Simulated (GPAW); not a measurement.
# CdSe and CdTe side by side

CdSe and CdTe in one structure type (P6₃mc), both calculated in GPAW with the LDA functional. They differ in one element alone, Se and Te, which stand in one column of the periodic table. Each panel has its zero at its own valence-band top.

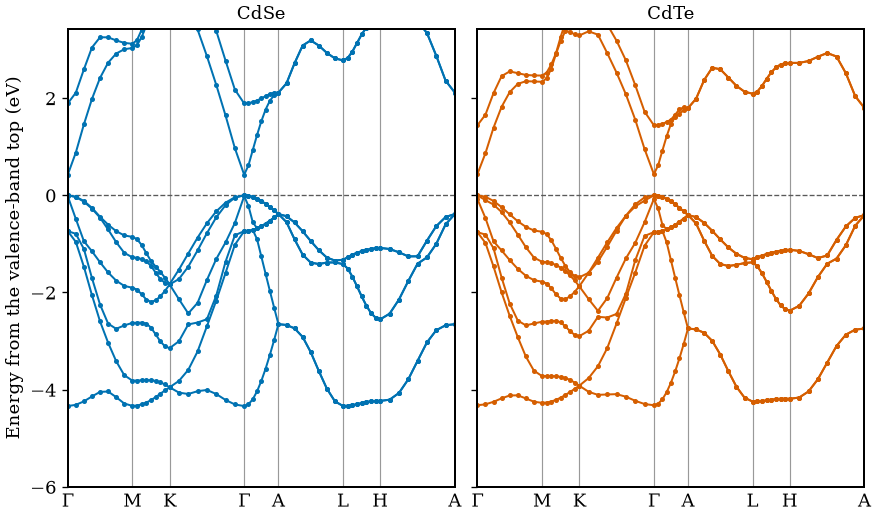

```
compound  a (Å)  gap on the path (eV)    kind  valence top  conduction bottom
    CdSe   4.30                  0.42  direct            Γ                  Γ
    CdTe   4.63                  0.43  direct            Γ                  Γ
```

From CdSe to CdTe the gap rises, from 0.42 to 0.43 eV. Both gaps are direct on this path. Spin–orbit coupling is left out, which matters most for the heaviest of them.

Measured cost of this study's runs, whether or not they are used above (GPAW, LDA, 4 atoms, cutoff 450 eV), on shared hosts:

| run | formula | k-mesh | hardware | wall time |
| --- | --- | --- | --- | --- |
| SCF | CdSe | 6×6×4 | 8 MPI ranks of Intel Xeon Platinum 8488C (Sapphire Rapids) | 6.6 s |
| bands | CdSe | – | 8 MPI ranks of Intel Xeon Platinum 8488C (Sapphire Rapids) | 11 s |
| SCF | CdTe | 6×6×4 | 4 MPI ranks of Intel Xeon Platinum 8488C (Sapphire Rapids) | 9.2 s |
| bands | CdTe | – | 4 MPI ranks of Intel Xeon Platinum 8488C (Sapphire Rapids) | 19 s |

Each time is that of one step. Some steps read the files of earlier runs, which need not all be listed here.
